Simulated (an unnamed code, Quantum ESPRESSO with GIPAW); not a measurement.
## 17O and 91Zr NMR of SrZrO3, calculated

The task is to compute the NMR parameters of SrZrO3 site by site.

Method: DFT, PBEsol, plane-wave PAW (pslibrary 1.0.0 recipes), scalar-relativistic, GIPAW; a patched development version of the program, in Quantum ESPRESSO with GIPAW 8.0dev (patched build).

### Step 1. Set-up

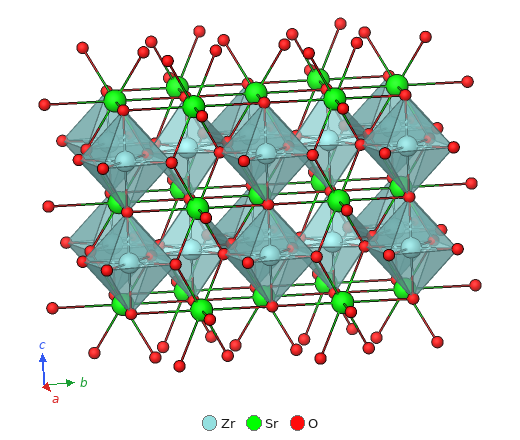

The cell as given, slightly off an axis (zirconium light teal, strontium green, oxygen red). 1×2×2 cells are drawn. Some periodic images of atoms are drawn too.

The cell is a computed entry of the Materials Project; it need not be the form that is stable at ambient conditions.

This structure had its atoms relaxed beforehand (DFT, PBEsol, plane-wave PAW (pslibrary 1.0.0 recipes), Quantum ESPRESSO with GIPAW), starting from the database entry, since shieldings follow bond lengths closely.

### Step 2. Ground state

The shielding is a linear response of the occupied states, which this run provides. It is converged far beyond what an energy needs, since the response uses the wavefunctions themselves. No empty states are asked for: the response is solved without them. The mesh has a spacing of 0.28 Å⁻¹ at most. The PAW files were made with ld1.x from the pslibrary 1.0.0 recipes, with GIPAW reconstruction switched on.

The input, scf.in:

```
&control
  calculation = 'scf'
  prefix = 'x'
  outdir = './tmp/'
  pseudo_dir = './'
/
&system
  ibrav = 0
  nat = 10
  ntyp = 3
  ecutwfc = 55
  ecutrho = 330
  nbnd = 40
/
&electrons
  conv_thr = 1.0d-10
  mixing_beta = 0.7
  electron_maxstep = 100
/
ATOMIC_SPECIES
  Zr 91.224 Zr.pbesol-spn-kjpaw_psl.1.0.0-gipaw.UPF
  Sr 87.620 Sr.pbesol-spn-kjpaw_psl.1.0.0-gipaw.UPF
  O 15.999 O.pbesol-n-kjpaw_psl.1.0.0-gipaw.UPF
CELL_PARAMETERS angstrom
  5.78296588 0.00000000 0.00000000
  0.00000000 5.78296588 0.00000000
  0.00000000 0.00000000 4.18518549
ATOMIC_POSITIONS crystal
  Zr 0.00000000 0.00000000 0.50000000
  Zr 0.50000000 0.50000000 0.50000000
  Sr 0.50000000 0.00000000 0.00000000
  Sr 0.00000000 0.50000000 0.00000000
  O 0.69353867 0.19353867 0.50000000
  O 0.30646133 0.80646133 0.50000000
  O 0.19353867 0.30646133 0.50000000
  O 0.80646133 0.69353867 0.50000000
  O 0.00000000 0.00000000 0.00000000
  O 0.50000000 0.50000000 0.00000000
K_POINTS automatic
  4 4 6 1 1 1
```

Launch:

```
$ mpirun -np 4 pw.x -nk 4 -in scf.in > scf.out
```

What it wrote:

```text
using ibrav=0 with symmetry is DISCOURAGED, use correct ibrav instead

     bravais-lattice index     =            0
     lattice parameter (alat)  =      10.9282  a.u.
     unit-cell volume          =     944.5231 (a.u.)^3
     number of atoms/cell      =           10
     number of atomic types    =            3
     number of electrons       =        80.00
     number of Kohn-Sham states=           40
     kinetic-energy cutoff     =      55.0000  Ry
     charge density cutoff     =     330.0000  Ry
     scf convergence threshold =      1.0E-10
     mixing beta               =       0.7000
     number of iterations used =            8  plain     mixing
     Exchange-correlation= SLA-PW-PSX-PSC
                           (   1   4  10   8   0   0   0)
[...]
Zr               12.00    91.22400     Zr( 1.00)
     Sr               10.00    87.62000     Sr( 1.00)
     O                 6.00    15.99900     O ( 1.00)

     16 Sym. Ops., with inversion, found ( 8 have fractional translation)
[...]
number of k points=     9
[...]
Dense  grid:    95577 G-vectors     FFT dimensions: (  64,  64,  45)

     Smooth grid:    52057 G-vectors     FFT dimensions: (  54,  54,  40)

     Check: negative core charge=   -0.000004

     Initial potential from superposition of free atoms

     starting charge      79.9819, renormalised to      80.0000
     Starting wfcs are   66 randomized atomic wfcs

     Self-consistent Calculation

     iteration #  1     ecut=    55.00 Ry     beta= 0.70
     Davidson diagonalization with overlap
     ethr =  1.00E-02,  avg # of iterations =  1.0

     total energy              =   -1365.31818812 Ry
     estimated scf accuracy    <       3.49984258 Ry

     iteration #  2     ecut=    55.00 Ry     beta= 0.70
     Davidson diagonalization with overlap
     ethr =  4.37E-03,  avg # of iterations =  6.3

     total energy              =   -1366.72945373 Ry
     estimated scf accuracy    <       5.61620888 Ry

     iteration #  3     ecut=    55.00 Ry     beta= 0.70
     Davidson diagonalization with overlap
     ethr =  4.37E-03,  avg # of iterations =  2.0

     total energy              =   -1366.42950390 Ry
     estimated scf accuracy    <       1.19854160 Ry

[...]
c_bands: 5 eigenvalues not converged on the other pools
[...]
total energy              =   -1367.48447313 Ry
[...]
iteration # 51     ecut=    55.00 Ry     beta= 0.70
     Davidson diagonalization with overlap
     ethr =  3.41E-13,  avg # of iterations =  2.0

     total energy              =   -1367.48447312 Ry
     estimated scf accuracy    <          1.3E-10 Ry

     iteration # 52     ecut=    55.00 Ry     beta= 0.70
     Davidson diagonalization with overlap
     ethr =  1.66E-13,  avg # of iterations =  3.6

     End of self-consistent calculation
     [one-electron energies left out]

!    total energy              =   -1367.48447312 Ry
     total all-electron energy =    -27999.378943 Ry
     estimated scf accuracy    <          2.9E-11 Ry

     The total energy is the sum of the following terms:
     one-electron contribution =    -102.85557862 Ry
     hartree contribution      =     100.75846462 Ry
     xc contribution           =    -116.87078842 Ry
     ewald contribution        =    -405.61422795 Ry
     one-center paw contrib.   =    -842.90234276 Ry

     convergence has been achieved in  52 iterations
[...]
JOB DONE.
```

Wall time 2.7 min (4 MPI ranks of Arm Neoverse V1, shared host); peak memory 0.83 GiB; 11 min of CPU time.

It converged in 52 cycles to an estimated accuracy of 3e-11 Ry, on 9 irreducible k-points.

### Step 3. Shieldings

The job finds the current that a weak uniform field induces (applied as a long wave, q_gipaw) and the field that this current makes at each nucleus. On atoms with p or d valence electrons much of the paramagnetic part arises close to the nucleus, where the PAW partial waves rebuild the true states. pawproj makes the reconstruction use the PAW data sets' own projectors.

The input, nmr.in:

```
&inputgipaw
  job = 'nmr'
  prefix = 'x'
  tmp_dir = './tmp/'
  restart_mode = 'from_scratch'
  verbosity = 'low'
  q_gipaw = 0.01
  spline_ps = .true.
  conv_threshold = 1.0d-11
  use_nmr_macroscopic_shape = .false.
  pawproj(1) = .true.
  pawproj(2) = .true.
  pawproj(3) = .true.
/
```

Launch:

```
$ mpirun -np 4 gipaw.x -in nmr.in > nmr.out
```

What it wrote:

```text
[banner, memory and clock lines left out]
[a note of our patched build left out]

     Parallelizing q-star over 1 images

     IMPORTANT: XC functional enforced from input :
     Exchange-correlation= PBESOL
                           (   1   4  10   8   0   0   0)
     Any further DFT definition will be discarded
     Please, verify this is what you really want

     Check: negative core charge=   -0.000004
[...]
projs nearly linearly dependent: l=0  n1,n2= 1, 2  s=  0.99376748
[...]
projs nearly linearly dependent: l=0  n1,n2= 1, 2  s=  0.99265140
[...]
alpha_pv=     93.5145 eV

     spline_ps is .false., expect some extrapolation errors

     q-space interpolation up to    66.00 Rydberg

     GIPAW job: nmr
     NMR macroscopic correction: no
[...]
Computing the magnetic susceptibility     isolve=0    ethr=  0.1000E-10
     Starting from scratch
     k-point #    1 of     9      pool #  1    cpu time:       1.8
[...]
End of magnetic susceptibility calculation

     f-sum rule (1st term):
           -83.7785          0.0000          0.0000
             0.0000        -83.7785          0.0000
             0.0000          0.0000        -83.7587

     f-sum rule (2nd term):
            -1.1609          0.0000          0.0000
             0.0000         -1.1609          0.0000
             0.0000          0.0000         -1.1663

     f-sum rule (should be   -84.9424):
           -84.9393          0.0000          0.0000
             0.0000        -84.9393          0.0000
             0.0000          0.0000        -84.9250

[... susceptibilities left out ...]
     Contributions to the NMR chemical shifts: -------------------------------

     Macroscopic shape contribution in ppm:                    0.00
             0.0000          0.0000          0.0000
             0.0000          0.0000          0.0000
             0.0000          0.0000          0.0000

     Core contribution in ppm:

     Atom  1  Zr  pos: (  0.000000  0.000000  0.361855)  core sigma:        3666.73
     Atom  2  Zr  pos: (  0.500000  0.500000  0.361855)  core sigma:        3666.73
     Atom  3  Sr  pos: (  0.500000  0.000000  0.000000)  core sigma:        3439.71
     Atom  4  Sr  pos: (  0.000000  0.500000  0.000000)  core sigma:        3439.71
     Atom  5  O   pos: (  0.693539  0.193539  0.361855)  core sigma:         270.50
     Atom  6  O   pos: (  0.306461  0.806461  0.361855)  core sigma:         270.50
     Atom  7  O   pos: (  0.193539  0.306461  0.361855)  core sigma:         270.50
     Atom  8  O   pos: (  0.806461  0.693539  0.361855)  core sigma:         270.50
     Atom  9  O   pos: (  0.000000  0.000000  0.000000)  core sigma:         270.50
     Atom 10  O   pos: (  0.500000  0.500000  0.000000)  core sigma:         270.50

     Bare contribution in ppm:

     Atom  1  Zr  pos: (  0.000000  0.000000  0.361855)  bare sigma:         -43.51
[...]
Atom  2  Zr  pos: (  0.500000  0.500000  0.361855)  bare sigma:         -43.51
[...]
Atom  3  Sr  pos: (  0.500000  0.000000  0.000000)  bare sigma:         104.87
[...]
Atom  4  Sr  pos: (  0.000000  0.500000  0.000000)  bare sigma:         104.87
[...]
Atom  5  O   pos: (  0.693539  0.193539  0.361855)  bare sigma:         -50.40
[...]
Atom  6  O   pos: (  0.306461  0.806461  0.361855)  bare sigma:         -50.40
[...]
Atom  7  O   pos: (  0.193539  0.306461  0.361855)  bare sigma:         -50.40
[...]
Atom  8  O   pos: (  0.806461  0.693539  0.361855)  bare sigma:         -50.40
[...]
Atom  9  O   pos: (  0.000000  0.000000  0.000000)  bare sigma:         -45.82
[...]
Atom 10  O   pos: (  0.500000  0.500000  0.000000)  bare sigma:         -45.82
[...]
Diamagnetic contribution in ppm:

     Atom  1  Zr  pos: (  0.000000  0.000000  0.361855)  dia sigma:         -27.45
[...]
Atom  2  Zr  pos: (  0.500000  0.500000  0.361855)  dia sigma:         -27.45
[...]
Atom  3  Sr  pos: (  0.500000  0.000000  0.000000)  dia sigma:         -26.16
[...]
Atom  4  Sr  pos: (  0.000000  0.500000  0.000000)  dia sigma:         -26.16
[...]
Atom  5  O   pos: (  0.693539  0.193539  0.361855)  dia sigma:          17.45
[...]
Atom  6  O   pos: (  0.306461  0.806461  0.361855)  dia sigma:          17.45
[...]
Atom  7  O   pos: (  0.193539  0.306461  0.361855)  dia sigma:          17.45
[...]
Atom  8  O   pos: (  0.806461  0.693539  0.361855)  dia sigma:          17.45
[...]
Atom  9  O   pos: (  0.000000  0.000000  0.000000)  dia sigma:          17.41
[...]
Atom 10  O   pos: (  0.500000  0.500000  0.000000)  dia sigma:          17.41
[...]
Paramagnetic contribution in ppm:

     Atom  1  Zr  pos: (  0.000000  0.000000  0.361855)  para sigma:       -3123.73
[...]
Atom  2  Zr  pos: (  0.500000  0.500000  0.361855)  para sigma:       -3123.73
[...]
Atom  3  Sr  pos: (  0.500000  0.000000  0.000000)  para sigma:       -1407.87
[...]
Atom  4  Sr  pos: (  0.000000  0.500000  0.000000)  para sigma:       -1407.87
[...]
Atom  5  O   pos: (  0.693539  0.193539  0.361855)  para sigma:        -180.51
[...]
Atom  6  O   pos: (  0.306461  0.806461  0.361855)  para sigma:        -180.51
[...]
Atom  7  O   pos: (  0.193539  0.306461  0.361855)  para sigma:        -180.51
[...]
Atom  8  O   pos: (  0.806461  0.693539  0.361855)  para sigma:        -180.51
[...]
Atom  9  O   pos: (  0.000000  0.000000  0.000000)  para sigma:        -168.71
[...]
Atom 10  O   pos: (  0.500000  0.500000  0.000000)  para sigma:        -168.71
[...]
Paramagnetic US occ-occ contribution in ppm:

     Atom  1  Zr  pos: (  0.000000  0.000000  0.361855)  para_oo sigma:         -13.97
[...]
Atom  2  Zr  pos: (  0.500000  0.500000  0.361855)  para_oo sigma:         -13.97
[...]
Atom  3  Sr  pos: (  0.500000  0.000000  0.000000)  para_oo sigma:          -2.56
[...]
Atom  4  Sr  pos: (  0.000000  0.500000  0.000000)  para_oo sigma:          -2.56
[...]
Atom  5  O   pos: (  0.693539  0.193539  0.361855)  para_oo sigma:           0.87
[...]
Atom  6  O   pos: (  0.306461  0.806461  0.361855)  para_oo sigma:           0.87
[...]
Atom  7  O   pos: (  0.193539  0.306461  0.361855)  para_oo sigma:           0.87
[...]
Atom  8  O   pos: (  0.806461  0.693539  0.361855)  para_oo sigma:           0.87
[...]
Atom  9  O   pos: (  0.000000  0.000000  0.000000)  para_oo sigma:           0.83
[...]
Atom 10  O   pos: (  0.500000  0.500000  0.000000)  para_oo sigma:           0.83
[...]
Paramagnetic US L_R Q_R contribution in ppm:

     Atom  1  Zr  pos: (  0.000000  0.000000  0.361855)  para_lq sigma:        1009.28
[...]
Atom  2  Zr  pos: (  0.500000  0.500000  0.361855)  para_lq sigma:        1009.28
[...]
Atom  3  Sr  pos: (  0.500000  0.000000  0.000000)  para_lq sigma:         803.00
[...]
Atom  4  Sr  pos: (  0.000000  0.500000  0.000000)  para_lq sigma:         803.00
[...]
Atom  5  O   pos: (  0.693539  0.193539  0.361855)  para_lq sigma:        -212.96
[...]
Atom  6  O   pos: (  0.306461  0.806461  0.361855)  para_lq sigma:        -212.96
[...]
Atom  7  O   pos: (  0.193539  0.306461  0.361855)  para_lq sigma:        -212.96
[...]
Atom  8  O   pos: (  0.806461  0.693539  0.361855)  para_lq sigma:        -212.96
[...]
Atom  9  O   pos: (  0.000000  0.000000  0.000000)  para_lq sigma:        -213.69
[...]
Atom 10  O   pos: (  0.500000  0.500000  0.000000)  para_lq sigma:        -213.69
[...]
Total NMR chemical shifts in ppm: ---------------------------------------
     (adopting the Simpson convention for anisotropy and asymmetry)-----------

     Atom  1  Zr  pos: (  0.000000  0.000000  0.361855)  Total sigma:        1467.35
          1469.3387          3.4292         -0.0000
            -3.4292       1469.3387          0.0000
             0.0000          0.0000       1463.3604

     Zr      1    anisotropy:     -5.98    eta:    0.0000
[...]
Atom  2  Zr  pos: (  0.500000  0.500000  0.361855)  Total sigma:        1467.35
[... its tensor is left out ...]
     Atom  3  Sr  pos: (  0.500000  0.000000  0.000000)  Total sigma:        2910.99
          2899.3762         61.4012         -0.0000
            61.4012       2899.3762          0.0000
            -0.0000          0.0000       2934.2258

     Sr      3    anisotropy:   -109.53    eta:    0.3636
[...]
Atom  4  Sr  pos: (  0.000000  0.500000  0.000000)  Total sigma:        2910.99
[... its tensor is left out ...]
     Atom  5  O   pos: (  0.693539  0.193539  0.361855)  Total sigma:        -155.04
          -112.1956       -157.8592          0.0000
          -157.8592       -112.1956         -0.0000
            -0.0000          0.0000       -240.7165

     O       5    anisotropy:    301.05    eta:    0.1462
[...]
Atom  6  O   pos: (  0.306461  0.806461  0.361855)  Total sigma:        -155.04
[... its tensor is left out ...]
     Atom  7  O   pos: (  0.193539  0.306461  0.361855)  Total sigma:        -155.04
[... its tensor is left out ...]
     Atom  8  O   pos: (  0.806461  0.693539  0.361855)  Total sigma:        -155.04
[... its tensor is left out ...]
     Atom  9  O   pos: (  0.000000  0.000000  0.000000)  Total sigma:        -139.47
          -239.5382        -17.2384          0.0000
            17.2384       -239.5382         -0.0000
            -0.0000         -0.0000         60.6577

     O       9    anisotropy:    300.20    eta:    0.0000
[...]
Atom 10  O   pos: (  0.500000  0.500000  0.000000)  Total sigma:        -139.47
[... its tensor is left out ...]
```

Elapsed: 11 min, on 4 MPI ranks; peak memory 0.49 GiB.

The f-sum rule is met to 0.017 of 84.9 (0.02 %). Converged shieldings require that this miss be small, but a small miss does not prove them.

From the symmetric part of each tensor, with principal values σ11 ≤ σ22 ≤ σ33: σ_iso is their mean, the span is σ33 − σ11 and the skew 3(σ_iso − σ22)/span. (gipaw.x prints an anisotropy in another convention.)

| site | atom no. | atoms in cell | σ_iso (ppm) | span (ppm) | skew |
| --- | --- | --- | --- | --- | --- |
| Zr | 1 | 2 | 1467 | 6 | -1.00 |
| Sr | 3 | 2 | 2911 | 123 | -0.57 |
| O(1) | 5 | 4 | -155.0 | 315.7 | 0.81 |
| O(2) | 9 | 2 | -139.5 | 300.2 | 1.00 |

The macroscopic shape term is switched off. For a spherical sample the valence susceptibility of this run would add about 6 ppm to every site, a rough estimate, since the susceptibility converges slowly and lacks part of the PAW terms. Differences within the crystal don't depend on it, but shieldings of different compounds can't be compared to better than a few ppm without it.

An axis of order three or more runs through Zr and O(2), so two principal values coincide and the skew is ±1. In this run the largest span is that of O(1) (site symmetry m2m), with principal values -270.1, -240.7 and 45.7 ppm.

(Continued in part 2 of 2.)

[Banner, clock, file and message-heading lines were taken out of the pw.x and gipaw.x logs.]

[Logs are printed without paths, hosts, clocks, repeated set-up lines and the standing remarks that a program may print on its own settings, such as how far it seeks lower states.]

[Hosts, paths, dates, database ids (printed as entryN), source tags and the programs' standing remarks are cut or masked in the printed files.]

[Where no reference line passes its bar on scatter, no shift is given, so a measured shift of this compound may stand uncompared.]
